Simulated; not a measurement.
Run report: C, single-point calculation

The run: single-point calculation of C (defect cell, 15 atoms in the cell). Method and program: DFT PBE, scalar-relativistic, plane waves, PAW, PAW set soft_1, no spin polarisation.

The structure derives from an entry of the Crystallography Open Database. Figures and captions count atoms from 1; the log counts them from 0 in places.

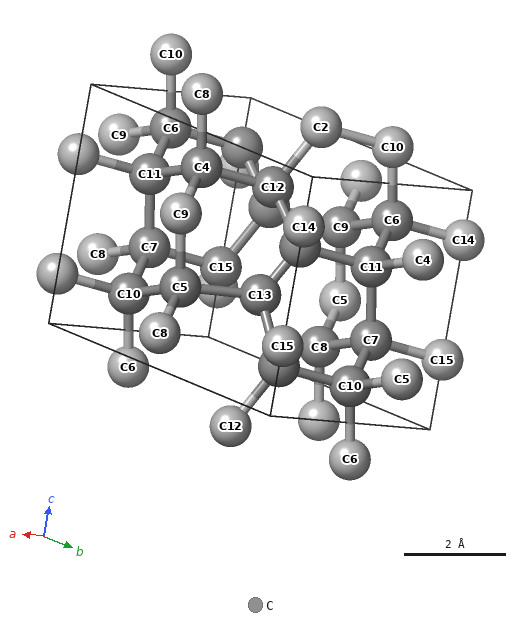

Fig. 1: The input geometry (ball-and-stick view of the cell of the calculation, seen at an oblique angle; neighbours outside the cell are drawn fainter; atoms are numbered from 1 in the order of the input).

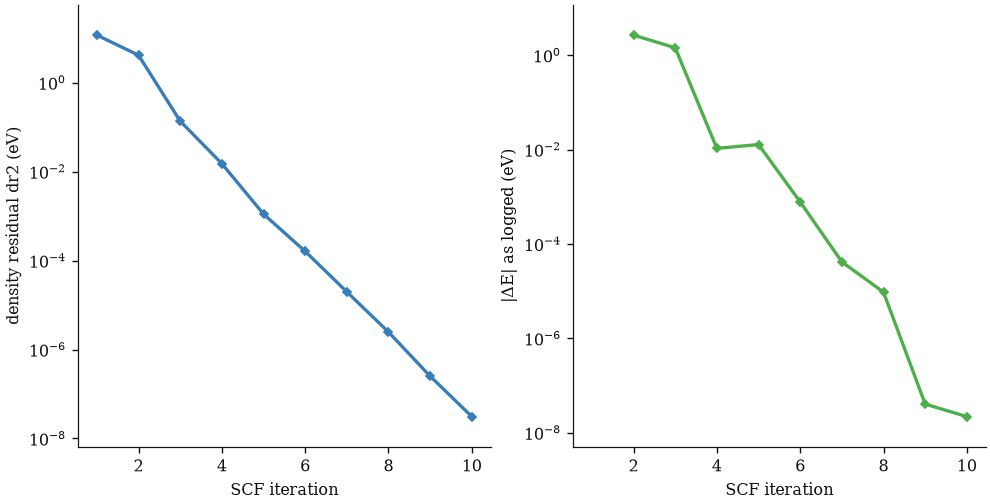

Fig. 2: Convergence of the self-consistent field: density residual dr2 and size of the energy change against the SCF iteration. The residual falls at every step.

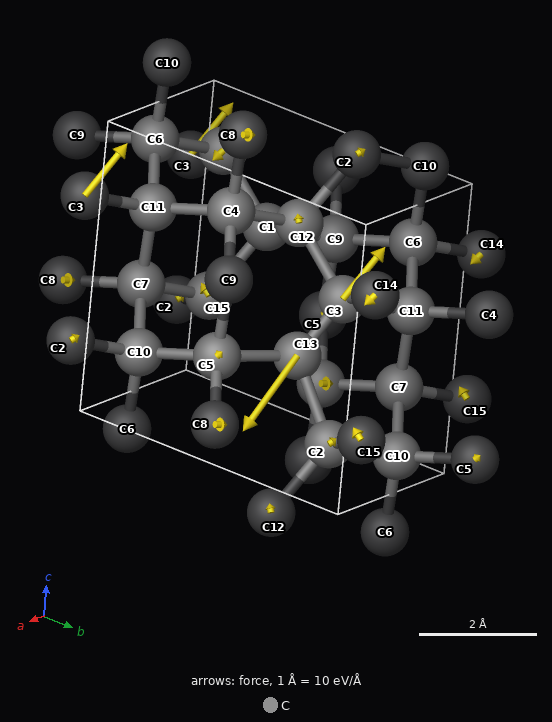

Fig. 3: Forces on the atoms as yellow arrows (ball-and-stick view of the cell of the calculation, seen slightly off an axis; neighbours outside the cell are drawn fainter; atoms are numbered from 1 in the order of the input); the smallest are left out. The largest act on C13 (16.31 eV/Å); C3 (11.70 eV/Å). The geometry is not a stationary point of this energy.

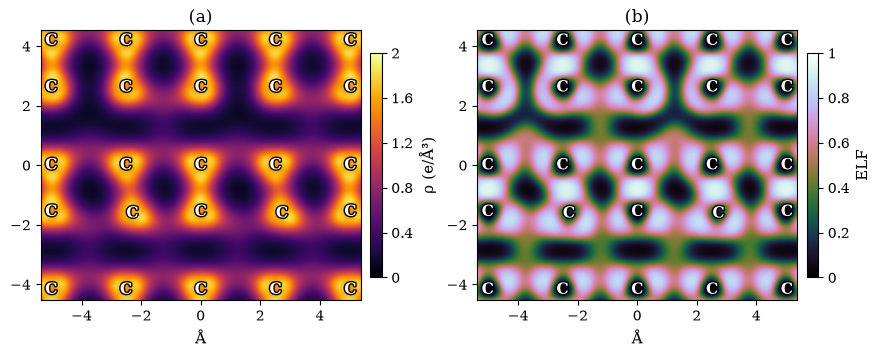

Fig. 4: (a) valence pseudo-density; (b) ELF on the (110) plane of the calculation cell. Away from the nuclei the density in this plane falls to 0.13 e/Å³ at its lowest. In a PAW calculation such maps are meaningful between the atoms, not at the nuclei.

The input and output of the run follow.

The input:
```yaml
crystal:
  lattice:
    - [-1.2557909805, -2.1750937819, -4.180323699]
    - [-1.2557909805, -2.1750937819, 4.180323699]
    - [-2.5115819609, 4.3501875638, 0.0]
  atoms:
    - { symbol: C, position: [0.3019679266, 0.36469874, 0.6666666667] }
    - { symbol: C, position: [0.8019679266, 0.86469874, 0.1666666667] }
    - { symbol: C, position: [0.8019679266, 0.86469874, 0.6666666667] }
    - { symbol: C, position: [0.88530126, 0.4480320734, 0.8333333333] }
    - { symbol: C, position: [0.88530126, 0.4480320734, 0.3333333333] }
    - { symbol: C, position: [0.38530126, 0.9480320734, 0.8333333333] }
    - { symbol: C, position: [0.38530126, 0.9480320734, 0.3333333333] }
    - { symbol: C, position: [0.11469874, 0.5519679266, 0.1666666667] }
    - { symbol: C, position: [0.11469874, 0.5519679266, 0.6666666667] }
    - { symbol: C, position: [0.61469874, 0.0519679266, 0.1666666667] }
    - { symbol: C, position: [0.61469874, 0.0519679266, 0.6666666667] }
    - { symbol: C, position: [0.6980320734, 0.63530126, 0.8333333333] }
    - { symbol: C, position: [0.743188739, 0.6933208486, 0.4020089203] }
    - { symbol: C, position: [0.1980320734, 0.13530126, 0.8333333333] }
    - { symbol: C, position: [0.1980320734, 0.13530126, 0.3333333333] }
basis:
  ecutwfc: 420
kpoints:
  mp_grid: { grid: [6, 6, 6] }
hamiltonian:
  xc: pbe
  pseudopotentials: { kind: paw, paw: { folder: soft_1 } }
scf:
  occupations: { method: gaussian, width: 0.05 }
output:
  forces: true
  stress: true
  eigenvalues: true
  write_density: true
  write_potential: true
  elf: true
  volumetric_format: npy
```

Launched with:
```bash
dft run input.yaml --threads 4 --pin off --max-ram 8192MiB --backend cpu --events-out ev --progress --plain --runs-dir out
```

The program's output:
```
Engine: dft, x86_64-unknown-linux-gnu
Pseudopotentials: kind: paw
Pseudopotential: C, paw, valence charge 4, recommended cutoff 420 eV (normal), [file]
Functional definition: PBE
  parameter kappa = 0.804
  parameter beta = 0.06672455060314922
  exchange = pbe_x(kappa = kappa, mu = beta*pi^2/3)
  correlation = pbe_c(beta = beta)
Crystal: 15 atoms, lattice volume = 91.347 Å³
Basis set: ecut = 420 eV, 1787 PW (Γ), exchange–correlation on 72×72×72 points (8 copies of the dense FFT grid, shifted against one another)
Bands: 45, of which v1, the nominal top of the filled ones, is band 30 counted from 1 (29 counted from 0)
Symmetry: 1 space group operations
Space group: P1 (ITA 1), of the structure as read, at distance tolerance 4.5e-5 Å
k-points: 112 of 216 (time reversal used)
Non-local potential: C, projectors of the file, l = 0: 2, l = 1: 2, l = 2: 1
PAW form: soft (Blöchl's): semilocal exchange-correlation on the pseudo side does not see the compensation charge
PAW one-centre angular grid: C, 110 points (default); XC on 64 Gauss nodes
Initial density: superposition of atomic densities (chi_scale 0.1, normalization cell)
Initial wavefunctions: pseudopotential atomic-orbital guess
Functional: x = pbe(κ = 0.804, μ = 0.2195149727645171), c = pbe(β = 0.06672455060314922)
SCF iter   1: F=—  HF=-3758.255873 eV  |F-HF|=—  |Δ(HF+E_count)|=         —  Δρ=1.32e-1  dr2=1.17e1  ethr=3.10e-3  ⟨swp⟩=5.8  Hψ=20860  notcnv=0  defer=568
preconditioner: auto → Kerker (q_TF=auto, 2.544 Å⁻¹)  [metal: Δε(μ)=0.047 eV  Ē_g=15.969 eV  σ=0.050 eV  W_gap=0.48  n_scr=18 (ndim 8)  ℏωp=30.1 eV  f_vac=0.000  D(μ)=1.22/eV (n_scr^D=4)]
SCF iter   2: F=—  HF=-3755.581175 eV  |F-HF|=—  |Δ(HF+E_count)|=    2.67e0  Δρ=7.70e-2  dr2=4.14e0  ethr=3.10e-3  ⟨swp⟩=2.0  Hψ=9958  notcnv=0  defer=1019
SCF iter   3: F=—  HF=-3754.137205 eV  |F-HF|=—  |Δ(HF+E_count)|=    1.44e0  Δρ=1.25e-2  dr2=1.36e-1  ethr=3.10e-3  ⟨swp⟩=2.6  Hψ=8158  notcnv=0  defer=1019
SCF iter   4: F=—  HF=-3754.147801 eV  |F-HF|=—  |Δ(HF+E_count)|=   1.06e-2  Δρ=5.01e-3  dr2=1.51e-2  ethr=2.26e-4  ⟨swp⟩=3.2  Hψ=9246  notcnv=0  defer=1012
SCF iter   5: F=—  HF=-3754.160604 eV  |F-HF|=—  |Δ(HF+E_count)|=   1.28e-2  Δρ=1.16e-3  dr2=1.11e-3  ethr=2.52e-5  ⟨swp⟩=2.0  Hψ=8014  notcnv=0  defer=1012
SCF iter   6: F=—  HF=-3754.161381 eV  |F-HF|=—  |Δ(HF+E_count)|=   7.77e-4  Δρ=3.87e-4  dr2=1.61e-4  ethr=1.86e-6  ⟨swp⟩=2.0  Hψ=7384  notcnv=0  defer=1012
SCF iter   7: F=—  HF=-3754.161422 eV  |F-HF|=—  |Δ(HF+E_count)|=   4.17e-5  Δρ=1.26e-4  dr2=1.98e-5  ethr=2.68e-7  ⟨swp⟩=2.1  Hψ=6582  notcnv=0  defer=1012
SCF iter   8: F=—  HF=-3754.161413 eV  |F-HF|=—  |Δ(HF+E_count)|=   9.51e-6  Δρ=4.51e-5  dr2=2.47e-6  ethr=3.30e-8  ⟨swp⟩=2.4  Hψ=7001  notcnv=0  defer=1012
SCF iter   9: F=—  HF=-3754.161413 eV  |F-HF|=—  |Δ(HF+E_count)|=   4.04e-8  Δρ=1.44e-5  dr2=2.51e-7  ethr=4.12e-9  ⟨swp⟩=2.1  Hψ=6871  notcnv=0  defer=1012
SCF iter  10: F=-3754.161413 eV  HF=-3754.161413 eV  |F-HF|=1.04e-8  |Δ(HF+E_count)|=   2.19e-8  Δρ=5.36e-6  dr2=3.10e-8  ethr=1.67e-10  ⟨swp⟩=18.0  Hψ=39422  notcnv=0
SCF 1 converged in 10 iterations: F = -3754.161413 eV  dr2 = 3.10e-8
  greatest PAW one-centre occupation: 0.694 electrons in one spin orbital (limit 2), on the C atom at site 12 (counted from 0), in its partial waves of l = 0
SCF converged after 10 iterations
Free energy (F): -3754.161413 eV
Harris-Foulkes:  -3754.161413 eV  (|F-HF|=1.04e-8)
Internal energy: -3754.159053 eV  (E = F + TS)
E sigma→0 (E₀):  -3754.160233 eV
Entropy (-TS):   -0.002360 eV (-0.157 meV/atom)
Fermi energy:    12.894826 eV
--- Per-component energies (eV) ---
  E_band       = 198.437400
  E_kinetic    = 1328.238174
  E_local      = -1005.829158  (includes V_loc(G=0)·N_el)
  E_nonlocal   = 349.067544
  E_hartree    = 258.261296
  E_xc         = -709.811907
  E_vxc        = -875.993230  (∫ρ·V_xc dr)
  E_paw        = -1497.973045  (= ΣΔE_a)
  E_vpaw       = -113.567697  (= ΣTr[D̂ρ^β])
  E_aug_tail   = 0.000299  (compensation charges beyond the density's cutoff)
  E_ewald      = -2476.112257
  E_smearing   = -0.002360  (= −TS)
  E_closure    = 0.000000  (closes the sum)
  Σ components = -3754.161413   (vs F -3754.161413, Δ=0.00e0)
--- Forces (eV/Å), atoms counted from 1 ---
  atom   1  C     -0.42392556    -0.26387409     0.60453338
  atom   2  C     -1.22022783     0.56169333     1.22957539
  atom   3  C     -8.43251778     6.39573997     4.98001979
  atom   4  C     -0.36424881     0.21127864    -1.02673415
  atom   5  C     -1.23152807     0.23793394     0.30902813
  atom   6  C     -0.23889417     0.14032275     0.54607356
  atom   7  C      0.54437350    -0.17206529    -0.39590306
  atom   8  C     -0.22541755     0.25933011     2.79420175
  atom   9  C      0.08366453     0.17267397    -0.37974298
  atom  10  C     -0.18024126    -0.13487305     0.30867354
  atom  11  C     -0.36653338    -0.11159381     0.86696870
  atom  12  C     -0.45898962     1.59465853    -0.23743457
  atom  13  C     10.64671951   -10.11758637    -7.10052057
  atom  14  C      1.73119652    -1.28935999    -1.54122973
  atom  15  C      0.13657961     2.51563789    -0.95747363
  max |Σ_I F_I| component: 8.35e-5 eV/Å
--- Stress (GPa, compression-positive) ---
       12.558104      -5.643711      -3.834081
       -5.643710      -3.957607       3.554437
       -3.834082       3.554442      -0.574059
  P = ⅓ Tr σ = 2.6755 GPa (26.755 kbar)
--- Band table (eV; the first three rows and the last of 112) ---
  k-point 0: bands = ["-9.0821", "-4.5130", "-3.5287", "-3.1687", "-2.6045", "-2.4673", "-2.3021", "-1.2838", "-0.6559", "-0.4040", "-0.1859", "0.6107", "0.9514", "2.3069", "3.8606", "5.7061", "6.1622", "6.3834", "6.6481", "7.2725", "7.4250", "7.4408", "8.2050", "8.4045", "8.5825", "9.1739", "10.2749", "10.9492", "11.0053", "13.9309", "14.6111", "14.8547", "17.0107", "17.3137", "17.9013", "18.2645", "18.3922", "18.6378", "18.7974", "18.8283", "19.0533", "19.5088", "19.8370", "20.4056", "21.3443"]
  k-point 1: bands = ["-8.9334", "-5.0938", "-3.9205", "-3.1361", "-2.8245", "-2.6672", "-1.7868", "-0.8998", "-0.5011", "0.0155", "0.1622", "0.4723", "1.2488", "2.8550", "3.4352", "5.7745", "6.0891", "6.4513", "6.6741", "6.8127", "7.1826", "7.4546", "7.6291", "8.4080", "8.5325", "9.1313", "10.0208", "10.4220", "10.7829", "13.6060", "14.2601", "14.8103", "17.3011", "17.5191", "18.2746", "18.5442", "18.7255", "18.8840", "19.2686", "19.4260", "19.5248", "19.7289", "20.3294", "20.4896", "21.5385"]
  k-point 2: bands = ["-8.5207", "-6.2403", "-3.9441", "-3.1503", "-3.1164", "-2.8755", "-2.0896", "-0.4561", "-0.2407", "0.7367", "1.1234", "1.4225", "1.9686", "2.7366", "4.2297", "4.9887", "5.3225", "5.4276", "5.8393", "6.8032", "7.0755", "7.3630", "8.0197", "8.2192", "8.4421", "8.9381", "9.2298", "10.1097", "10.4093", "12.5557", "13.8602", "14.5650", "17.5654", "18.2070", "18.5387", "19.0331", "19.2067", "19.3169", "19.7638", "20.1587", "20.7337", "21.0609", "21.3437", "21.6058", "22.1072"]
  k-point 111: bands = ["-6.9004", "-6.2222", "-5.7385", "-5.3682", "-4.8330", "-3.1008", "-0.3588", "0.2498", "0.5836", "2.0903", "2.8842", "3.1030", "3.4165", "3.8063", "4.3693", "5.0482", "5.1561", "5.3648", "5.7142", "6.2201", "6.3685", "6.7543", "6.8931", "7.0814", "7.9287", "8.1429", "8.5371", "8.8747", "10.4328", "10.6680", "12.3279", "13.9765", "17.2337", "17.4462", "18.5220", "18.5529", "18.9642", "20.1840", "20.8127", "21.7102", "21.9355", "22.1126", "22.3722", "22.4654", "22.7380"]
```

Summary:

```json
{"quantity": "outcome", "value": "converged"}
{"quantity": "electrons treated", "value": "60"}
{"quantity": "free energy", "value": "−3754.1614 eV"}
{"quantity": "Fermi energy", "value": "12.895 eV"}
{"quantity": "gap on the k-point mesh", "value": "none (metallic)"}
{"quantity": "pressure", "value": "2.68 GPa"}
{"quantity": "largest force (length of the vector)", "value": "16.314 eV/Å"}
{"quantity": "hardware", "value": "4 threads of Intel Xeon (Granite Rapids), 64 GiB of memory available, shared host"}
{"quantity": "wall time", "value": "9.4 s (CPU time 36 s)"}
{"quantity": "peak memory", "value": "0.68 GiB"}
```
